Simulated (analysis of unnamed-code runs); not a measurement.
# Aligning the potential for V_F in CaF₂, charge −1

An F vacancy in CaF₂ (Fm3̄m), in a supercell of 81 atoms by PBEsol in SIESTA. The plot shows how the electrostatic potential at each atom differs from that in the perfect host once the defect carries the charge −1, beside the potential of a point charge in the host's dielectric, repeated with the cell.

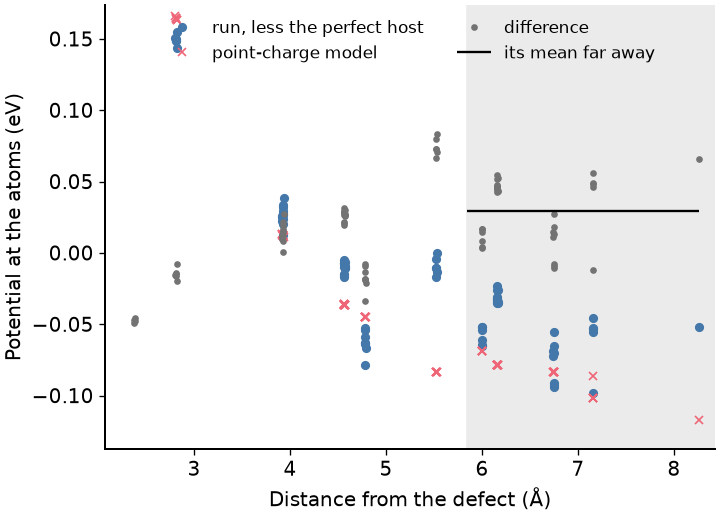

Near the defect the model needn't fit, since the charge is spread out and the atoms there have moved; far away the two should differ by a constant alone. The shaded range begins at 5.8 Å, the radius of the largest sphere that fits into the cell around the defect. Over the 32 atoms there the difference averages 0.029 eV, with a spread of 0.023 eV. The correction to the formation energy is the model's energy plus the charge times that shift: 0.25 + (−1) × (0.03) = 0.22 eV. The marks of four atoms near the defect lie partly outside the plot.

Values given without a source come from calculations.

Measured cost of this study's runs, whether or not they are used above (SIESTA, basis DZP), all on 1 thread of Intel Xeon Gold 6455B (Sapphire Rapids), shared host:

| run | level | formula | atoms | charge | runs | wall time |
| --- | --- | --- | --- | --- | --- | --- |
| relaxation | PBEsol | Ca | 1 | 0 | 1 | 6.5 s |
| SCF | PBEsol | CaF2 | 3 | 0 | 3 | 10 to 15 s each |
| SCF | PBEsol | CaF2 | 81 | 0 | 3 | 69 s to 2.7 min each |
| relaxation | PBEsol | Ca27F53 | 80 | -1 | 1 | 9.5 min |
| relaxation | PBEsol | Ca27F53 | 80 | +1 | 1 | 11 min |
| relaxation | PBEsol, spin-polarised | Ca27F53 | 80 | 0 | 1 | 12 min |
| SCF | PBEsol | Ca27F53 | 80 | -1 | 2 | 79 s to 3.2 min each |
| SCF | PBEsol | Ca27F53 | 80 | +1 | 2 | 77 s to 3.2 min each |
| SCF | PBEsol, spin-polarised | Ca27F53 | 80 | 0 | 2 | 2.2 to 5.9 min each |
